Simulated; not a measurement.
# The hydrogen on a lattice site H_O in TiO2 (Pbcn) at charge +1, part 2 of 2

Aim: the structure, spin and electronic states of H_O in TiO2 (Pbcn) with charge +1. The model is a cell of 96 host atoms with 1 O taken out and 1 H put in.

Plane-wave PAW DFT, r2SCAN and PBEsol; relaxation and single points of a defect supercell at fixed charge in a uniform background.

So far: The starting structure; Geometry, r2SCAN.

## 2. Geometry, r2SCAN (continued)

Level of this step: plane-wave PAW DFT, r2SCAN; relaxation of all atoms of a defect supercell at fixed charge in a uniform background; PAW set soft_1.

Relaxation path:

| step | energy less that of the first step (eV) | largest force component (eV/Å) |
| --- | --- | --- |
| 1 | 0.0000 | 2.4834 |
| 2 | -2.0239 | 0.7796 |
| 3 | -2.3944 | 0.3514 |
| 4 | -2.5565 | 0.2469 |
| 5 | -2.5672 | 0.1570 |
| 6 | -2.5861 | 0.0662 |
| 7 | -2.5887 | 0.0370 |
| 8 | -2.5892 | 0.0288 |
| 9 | -2.5896 | 0.0084 |

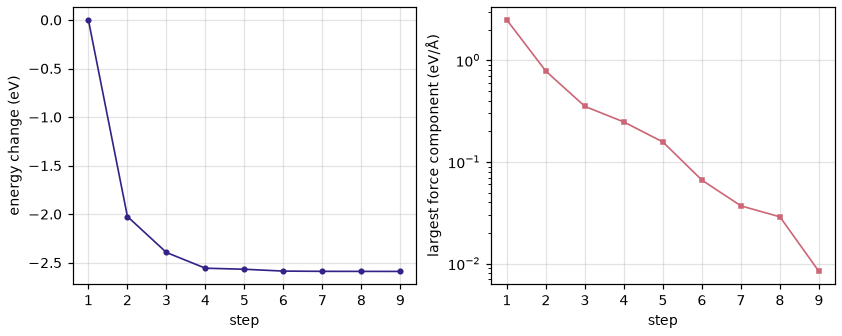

Energy and largest force along the relaxation.

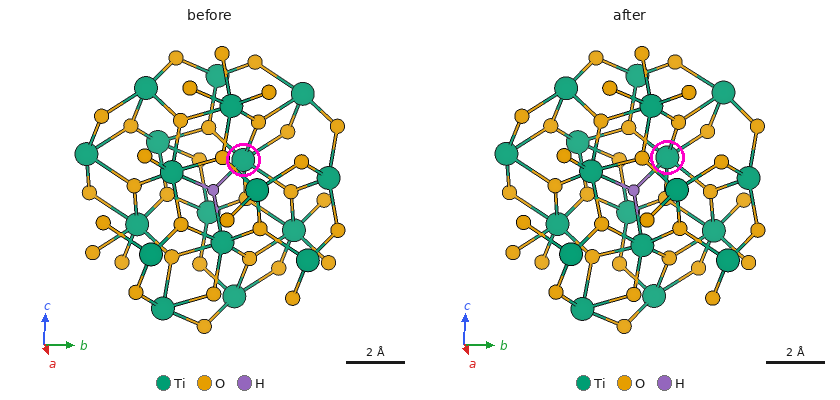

Before and after: the atoms that start within 5 Å of the centre. Ti39, which moves most, is ringed if it is among them.

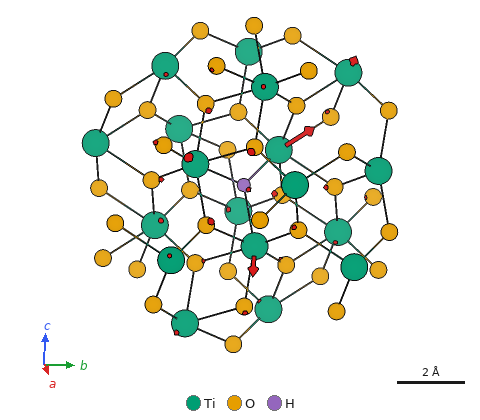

Displacements in the relaxation from the typed sites near the centre, exaggerated, the mean shift taken out; the longest in the cell stands for 0.21 Å.

The atoms that moved most (Å, from the sites as typed, ahead of the random displacement, the mean shift of all atoms taken out):

| atom | dx | dy | dz | length |
| --- | --- | --- | --- | --- |
| Ti39 | -0.135 | 0.154 | 0.066 | 0.215 |
| Ti76 | 0.071 | -0.008 | -0.092 | 0.116 |
| Ti38 | -0.046 | 0.047 | -0.029 | 0.072 |
| Ti62 | 0.046 | -0.035 | 0.037 | 0.069 |
| Ti37 | 0.031 | 0.014 | 0.054 | 0.064 |
| Ti75 | 0.039 | 0.034 | -0.037 | 0.063 |
| O94 | -0.036 | -0.009 | -0.030 | 0.048 |
| Ti61 | 0.028 | -0.005 | 0.031 | 0.042 |

The largest force component ends at 0.0084 eV/Å, within the tolerance of 0.02 eV/Å. The energy fell by 2.59 eV, counted from the randomly displaced start.

Neighbours of H47 at the end:

| atom | distance (Å) |
| --- | --- |
| Ti76 | 2.043 |
| Ti39 | 2.087 |
| Ti62 | 2.171 |
| O54 | 2.531 |
| O94 | 2.608 |
| O41 | 2.725 |
| O17 | 2.751 |
| O7 | 2.755 |
| O19 | 2.759 |
| O84 | 2.768 |
| O36 | 2.784 |

## 3. Single point on the relaxed structure

Defect states can disperse in a cell of this size, so the energy is taken again at a 2×2×2 shifted mesh, on the relaxed structure. This run also reports how far each state near the gap is spread.

The sampling is now a 2×2×2 shifted mesh.

qp1.point/input.yaml reads:

```yaml
crystal:
  checkpoint: "../qp1.relax.run"
  host: checkpoint
total_charge: 1
basis:
  ecutwfc: 500
  xc_grid: 2
hamiltonian:
  xc: r2scan
  pseudopotentials: { kind: paw, paw: { folder: soft_1 } }
kpoints:
  mp_grid: { grid: [2, 2, 2], shift: [0.5, 0.5, 0.5] }
scf:
  occupations: { method: fermi_dirac, width: 0.01 }
  max_iter: 80
output:
  forces: true
  eigenvalues: true
  charged_corrections:
    epsilon: [8.12, 6.56, 7.66]
    static_epsilon: [96.87, 32.6, 88.33]
    defect_position: [0.385565, 0.559081, 0.540417]
  eigenstates: { localisation: true }
  populations: true
  band_densities: [{ bands: [v1, v1] }, { bands: [c1, c1] }]
  write_density: true
  write_potential: true
  volumetric_format: npy
checkpoint:
  read: "../qp1.relax.run"
  write: "../qp1.point.run"
  compress: false
  write_wavefunctions: false
  write_every: 100000
```

Command:

```sh
> dft run input.yaml --threads 4 --pin off --max-ram 15073MiB --backend cpu --events-out ev --progress --plain --runs-dir out
```

Numbers of over 12 decimals in the logs are rounded to 6 here.

The log of the run:

```text
[...]
crystal.checkpoint: the structure is that of <dir>, a `relax` run, at its step 9: its result, under r2scan at a charge of 1 e; 96 atoms read, 0 with a starting moment; crystal.structure_sha256 for this input is
[...]
Crystal: 96 atoms, lattice volume = 981.528 Å³
Basis set: ecut = 500 eV, 24899 PW (Γ), exchange–correlation on 144×162×144 points (8 copies of the dense FFT grid, shifted against one another)
Bands: 477, of which v1, the nominal top of the filled ones, is band 381 counted from 1 (380 counted from 0)
Symmetry: 1 space group operations
[...]
k-points: 4 of 8 (time reversal used)
[...]
Stability of the state it starts from, as read at its close in the unpolarized treatment: not read negative (Ritz values of 1 − χ₀K, real part plus size of imaginary part, from 1.1 to 1.4, by its mixing steps under no symmetry)
[...]
SCF iter   6: F=-116138.588195 eV  HF=-116138.588195 eV  |F-HF|=8.31e-9  |Δ(HF+E_count)|=   4.60e-8  Δρ=1.53e-6  dr2=2.40e-8  dr2_τ=2.04e-9  ethr=1.31e-11  ⟨swp⟩=5.0  Hψ=10176  notcnv=0
SCF 1 converged in 6 iterations: F = -116138.588195 eV  dr2 = 2.40e-8
[...]
SCF converged after 6 iterations
Free energy (F): -116138.588195 eV
[...]
Internal energy: -116138.588195 eV  (E = F + TS)
E sigma→0 (E₀):  -116138.588195 eV
Fermi energy:    10.024690 eV
[...]
--- Forces (eV/Å), atoms counted from 1 ---
  atom   1  Ti    -0.00392446    -0.01722343    -0.01354410
  atom   2  Ti    -0.00307578    -0.01393003    -0.00603367
  [... 4 atoms left out ...]
  atom   7  O      0.00036034     0.00914175     0.01494040
  [... 9 atoms left out ...]
  atom  17  O     -0.00480387     0.00731799     0.00341709
  [... 1 atom left out ...]
  atom  19  O      0.00077009     0.01016923     0.00265472
  [... 19 atoms left out ...]
  atom  39  Ti     0.00074926    -0.01254464    -0.00011178
  [... 1 atom left out ...]
  atom  41  O     -0.00774833     0.00860285    -0.00203609
  [... 5 atoms left out ...]
  atom  47  H      0.00126667     0.00858706    -0.00349509
  [... 6 atoms left out ...]
  atom  54  O     -0.00055799     0.00999896     0.00231440
  [... 7 atoms left out ...]
  atom  62  Ti     0.00580839    -0.02297886    -0.00153212
  [... 13 atoms left out ...]
  atom  76  Ti    -0.00723113     0.00283609     0.00698080
  [... 17 atoms left out ...]
  atom  94  O     -0.00465131    -0.00673871    -0.00594494
  [... 2 atoms left out ...]
  max |Σ_I F_I| component: 2.42e-3 eV/Å
[...]
F Makov-Payne    = n/a  (the rows are of the electrons' constant alone; dft place-levels tells what screens the charge)
[...]
--- Band table (eV) ---
[...]
[... further k-points left out ...]
--- Löwdin populations: 96 sites ---
  site symbol       q [e]
     0     Ti     10.5018
     1     Ti     10.4958
  [... 4 atoms left out ...]
     6      O      6.7087
  [... 9 atoms left out ...]
    16      O      6.7080
  [... 1 atom left out ...]
    18      O      6.7039
  [... 19 atoms left out ...]
    38     Ti     10.5320
  [... 1 atom left out ...]
    40      O      6.7082
  [... 5 atoms left out ...]
    46      H      1.3890
  [... 6 atoms left out ...]
    53      O      6.7133
  [... 7 atoms left out ...]
    61     Ti     10.5372
  [... 13 atoms left out ...]
    75     Ti     10.5429
  [... 17 atoms left out ...]
    93      O      6.7091
  [... 2 atoms left out ...]
  spilling = 0.003190 (of n_electrons = 762.000000)
--- Band densities, each state counted as filled ---
  window                                       electrons  max residual (eV)  cut levels
  bands: [v1, v1]                               2.000000             1.1e-9           0
  bands: [c1, c1]                               2.000000             1.9e-5           0
```

Elapsed: 4.3 min, on 4 threads of Arm Neoverse V2, shared host; peak memory 9.3 GiB.

Under r2SCAN at a 2×2×2 shifted mesh the largest force component on this structure is 0.03 eV/Å.

From eigenstates.tsv, first k-point; energies on the run's zero. The participation number counts the atoms that a state is spread over, of 96; bands count from 0.

| spin | band | energy (eV) | occupation | participation | largest share on | share |
| --- | --- | --- | --- | --- | --- | --- |
| both | 375 | 8.249 | 2.00 | 41.6 | O42 | 0.05 |
| both | 376 | 8.272 | 2.00 | 48.9 | O12 | 0.05 |
| both | 377 | 8.284 | 2.00 | 45.7 | O30 | 0.06 |
| both | 378 | 8.299 | 2.00 | 48.0 | O59 | 0.05 |
| both | 379 | 8.374 | 2.00 | 60.4 | O55 | 0.03 |
| both | 380 | 8.415 | 2.00 | 16.0 | H47 | 0.21 |
| both | 381 | 11.602 | 0.00 | 30.3 | Ti39 | 0.11 |
| both | 382 | 11.635 | 0.00 | 26.2 | Ti39 | 0.09 |
| both | 383 | 11.654 | 0.00 | 35.6 | Ti75 | 0.06 |
| both | 384 | 11.667 | 0.00 | 36.9 | Ti52 | 0.05 |
| both | 385 | 11.688 | 0.00 | 41.3 | Ti13 | 0.05 |

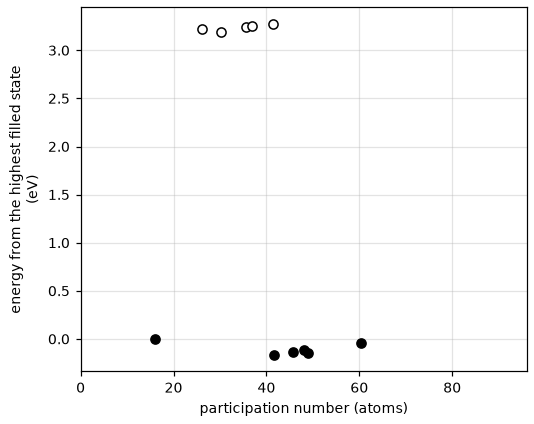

States next to the filling edge at the first k-point: energy against spread. Filled marks are occupied, open marks empty.

Under r2SCAN at the first k-point of a 2×2×2 shifted mesh, the highest filled state is spread over 16 of 96 atoms, and the lowest empty one, 3.19 eV above it, is spread over 30 of 96 atoms.

Valence electrons by atom (Löwdin), nearest atoms first, with the excess over far atoms of the same element, which can also hold differences between inequivalent host sites (the log counts sites from 0):

| atom | distance from the centre (Å) | electrons | excess |
| --- | --- | --- | --- |
| H47 | 0.02 | 1.389 | - |
| Ti76 | 2.06 | 10.543 | 0.048 |
| Ti39 | 2.08 | 10.532 | 0.037 |
| Ti62 | 2.16 | 10.537 | 0.042 |
| O54 | 2.54 | 6.713 | 0.012 |
| O94 | 2.61 | 6.709 | 0.008 |
| O17 | 2.74 | 6.708 | 0.006 |
| O41 | 2.74 | 6.708 | 0.007 |

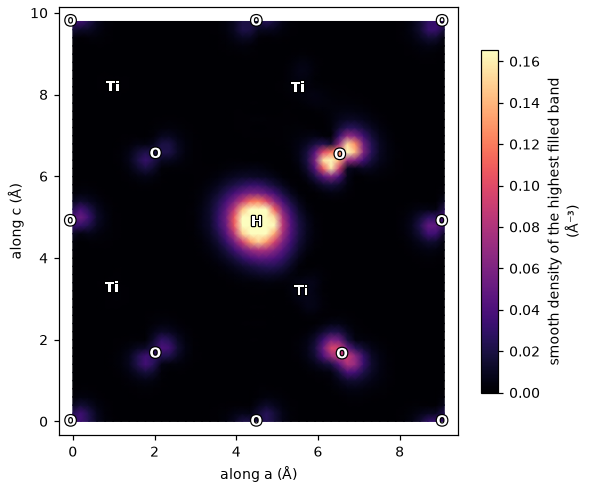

Smooth density of the highest filled band in the ac plane at fractional y = 0.559, through the centre, with atoms of Ti and O and H within 0.45 Å of it.

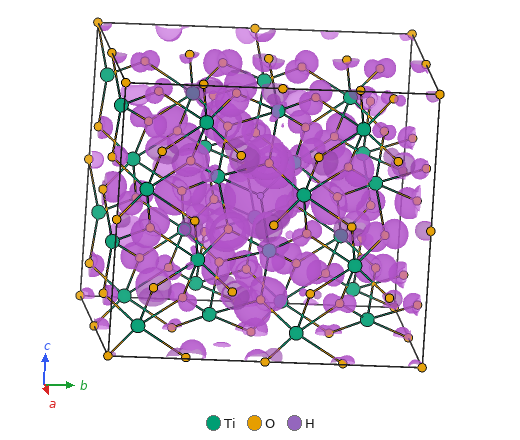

Surface of smooth density of the highest filled band = 0.0057 Å⁻³, which holds about 70 % of the integral of its size. Bonds to atoms that aren't drawn are left out.

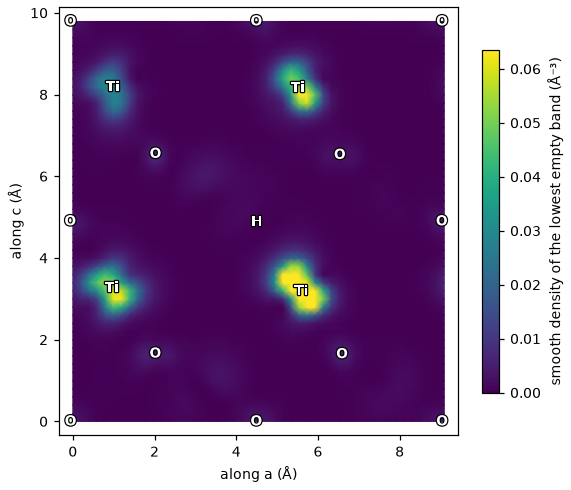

Smooth density of the lowest empty band in the ac plane at fractional y = 0.559, through the centre, with atoms of Ti and O and H within 0.45 Å of it.

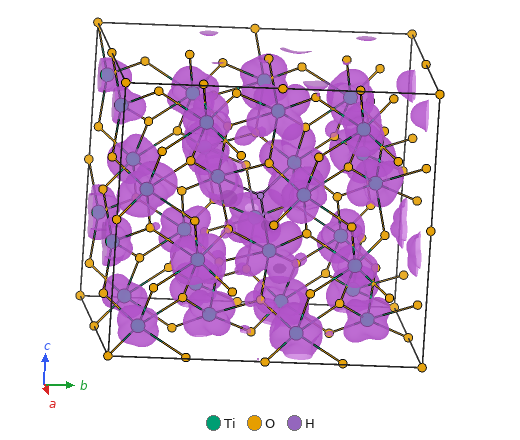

Surface of smooth density of the lowest empty band = 0.0047 Å⁻³, which holds about 70 % of the integral of its size. Bonds to atoms that aren't drawn are left out.

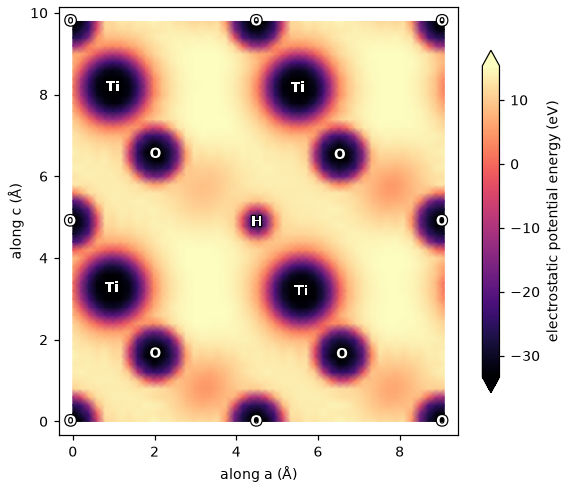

Electrostatic potential energy in the ac plane at fractional y = 0.559, through the centre, with atoms of Ti and O and H within 0.45 Å of it. With pseudopotentials it is smooth inside the atoms' cores, unlike the true potential.

## 4. Levels and charges at this geometry, PBEsol

PBEsol on the same structure is run to see how far the result rests on the functional, though not on the errors that semilocal functionals share; the sampling changes too, to one point at (¼, ¼, ¼), so differences hold both changes. This run also reports how far each state near the gap is spread.

The sampling is now one point at (¼, ¼, ¼).

qp1.pbesol/input.yaml reads:

```yaml
crystal:
  checkpoint: "../qp1.relax.run"
  host: checkpoint
total_charge: 1
basis:
  ecutwfc: 420
  xc_grid: 2
hamiltonian:
  xc: pbesol
  pseudopotentials: { kind: paw, paw: { folder: soft_1 }, xc_functional: pbe }
kpoints:
  mp_grid: { grid: [1, 1, 1], shift: [0.25, 0.25, 0.25] }
scf:
  occupations: { method: fermi_dirac, width: 0.01 }
  max_iter: 80
output:
  forces: true
  eigenvalues: true
  charged_corrections:
    epsilon: [8.12, 6.56, 7.66]
    static_epsilon: [96.87, 32.6, 88.33]
    defect_position: [0.385565, 0.559081, 0.540417]
  eigenstates: { localisation: true }
  populations: true
  band_densities: [{ bands: [v1, v1] }, { bands: [c1, c1] }]
  write_density: true
  write_potential: true
  volumetric_format: npy
checkpoint:
  write: "../qp1.pbesol.run"
  compress: false
  write_wavefunctions: false
  write_every: 100000
```

The log of the run:

```text
[...]
Crystal: 96 atoms, lattice volume = 981.528 Å³
Basis set: ecut = 420 eV, 19195 PW (Γ), exchange–correlation on 128×150×144 points (8 copies of the dense FFT grid, shifted against one another)
Bands: 477, of which v1, the nominal top of the filled ones, is band 381 counted from 1 (380 counted from 0)
Symmetry: 1 space group operations
[...]
k-points: 1
[...]
SCF iter   1: F=—  HF=-114661.198112 eV  |F-HF|=—  |Δ(HF+E_count)|=         —  Δρ=5.50e-2  dr2=2.85e1  ethr=3.10e-3  ⟨swp⟩=4.0  Hψ=1456  notcnv=0  defer=4
[...]
SCF iter  10: F=-114658.974969 eV  HF=-114658.974969 eV  |F-HF|=1.38e-9  |Δ(HF+E_count)|=   1.25e-8  Δρ=7.32e-7  dr2=6.56e-9  ethr=1.31e-11  ⟨swp⟩=13.0  Hψ=2962  notcnv=0
SCF 1 converged in 10 iterations: F = -114658.974969 eV  dr2 = 6.56e-9
[...]
SCF converged after 10 iterations
Free energy (F): -114658.974969 eV
[...]
max |Σ_I F_I| component: 6.13e-6 eV/Å
[...]
--- Band table (eV) ---
[...]
--- Löwdin populations: 96 sites ---
  site symbol       q [e]
     0     Ti     10.6182
     1     Ti     10.6115
[...]
6      O      6.6491
[...]
16      O      6.6487
  [... 1 atom left out ...]
    18      O      6.6450
[...]
38     Ti     10.6478
  [... 1 atom left out ...]
    40      O      6.6487
[...]
46      H      1.3484
[...]
53      O      6.6543
  [... 7 atoms left out ...]
    61     Ti     10.6526
  [... 13 atoms left out ...]
    75     Ti     10.6588
  [... 17 atoms left out ...]
    93      O      6.6501
  [... 2 atoms left out ...]
  spilling = 0.003252 (of n_electrons = 762.000000)
--- Band densities, each state counted as filled ---
  window                                       electrons  max residual (eV)  cut levels
  bands: [v1, v1]                               2.000000            7.0e-10           0
  bands: [c1, c1]                               2.000000             5.3e-5           0
[key lines of the parts left out:]
Fermi energy:    10.054634 eV
```

The job ended after 58 s (4 threads; peak memory 2.5 GiB).

Under PBEsol at one point at (¼, ¼, ¼) the largest force component on this structure is 0.09 eV/Å.

Under PBEsol at one point at (¼, ¼, ¼), the highest filled state is spread over 13 of 96 atoms, and the lowest empty one, 2.77 eV above it, is spread over 32 of 96 atoms.

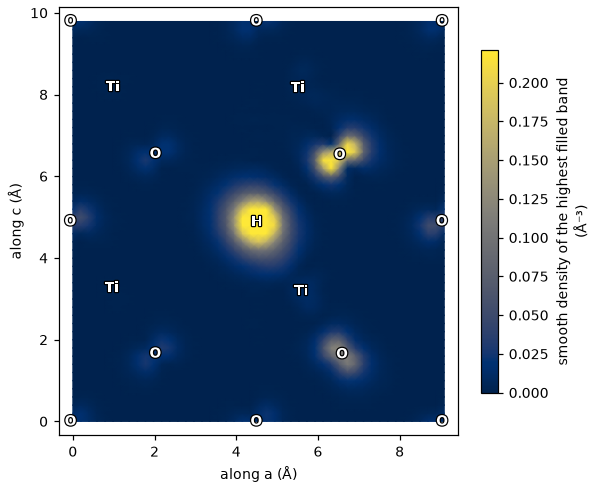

Smooth density of the highest filled band in the ac plane at fractional y = 0.559, through the centre, with atoms of Ti and O and H within 0.45 Å of it.

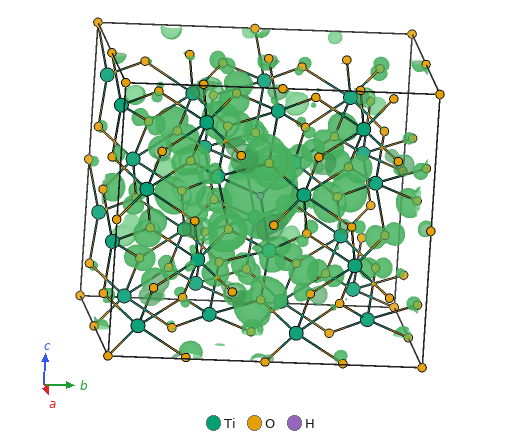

Surface of smooth density of the highest filled band = 0.007 Å⁻³, which holds about 70 % of the integral of its size. Bonds to atoms that aren't drawn are left out.

From the caveats of place-levels on the r2SCAN run of this state at a 2×2×2 shifted mesh, each cut to its opening words:

- charge +1: it parts from the run at its places by a charge that spreads by about 3.6 Å along one vector (1.6 Å or more is wide), by its potential at epsilon [8.12, 6.56, [...]

## 5. What came out

| Quantity | Value |
| --- | --- |
| charge | +1 |
| total moment | none, the run has no spin polarisation |
| energy gained in the first finished relaxation of this state as set up | 2.59 eV, from the randomly displaced start |
| largest displacement from the ideal sites (r2SCAN) | 0.21 Å |
| neighbours of H47 (r2SCAN) | Ti 2.04, Ti 2.09, Ti 2.17, O 2.53, O 2.61, O 2.72, O 2.75, O 2.76, O 2.76, O 2.77, O 2.78 Å |
| move of H47 off its site | 0.03 Å |
| highest filled state at the first k-point (r2SCAN, 2×2×2 shifted mesh) | spread over 16 of 96 atoms |
| lowest empty state at the first k-point (r2SCAN, 2×2×2 shifted mesh) | 3.19 eV above it, spread over 30 of 96 atoms |
| highest filled state at the first k-point (PBEsol, one point at (¼, ¼, ¼)) | spread over 13 of 96 atoms |
| lowest empty state at the first k-point (PBEsol, one point at (¼, ¼, ¼)) | 2.77 eV above it, spread over 32 of 96 atoms |

**Reading.** At charge +1 the cell relaxes by 2.59 eV from its start (a figure that depends in part on that start) in its first finished relaxation; after the last one (r2SCAN) atoms stand up to 0.21 Å from the ideal sites; at the first k-point (r2SCAN, 2×2×2 shifted mesh) the highest filled state is spread over 16 of 96 atoms and the lowest empty one lies 3.19 eV above it. place-levels (r2SCAN) holds charge +1 at 0 μB, and puts (+2/+1) at 0.01 eV and (+1/0) at 3.05 eV (no change of the lowest state) above the valence top, with a gap of 3.05 eV. The energy fell by 2.590 eV from the randomly displaced start; against the sites as typed, Ti39 ends farthest off, by 0.21 Å, once the mean shift is taken out. Against a neutral run at the same places, place-levels reads the difference in charge as wide (3.59 Å where it is widest against the cell, wide from 1.57 Å); the carrier so read can be that of either run. Keep in mind (r2SCAN results): r2SCAN makes the gap too small and tends to spread out bound carriers.

[Logs are printed without paths, hosts, clocks, repeated set-up lines and the standing remarks that a program may print on its own settings, such as how far it seeks lower states.]

[Hosts, paths, dates, database ids (printed as entryN), source tags and the programs' standing remarks are cut or masked in the printed files.]

[A defect's name tells the site on which it was built; relaxed atoms can leave that site.]

[For some hosts the program warned that the k-mesh of the response run may be too coarse for force constants and the static dielectric constant; such warnings are not shown here.]
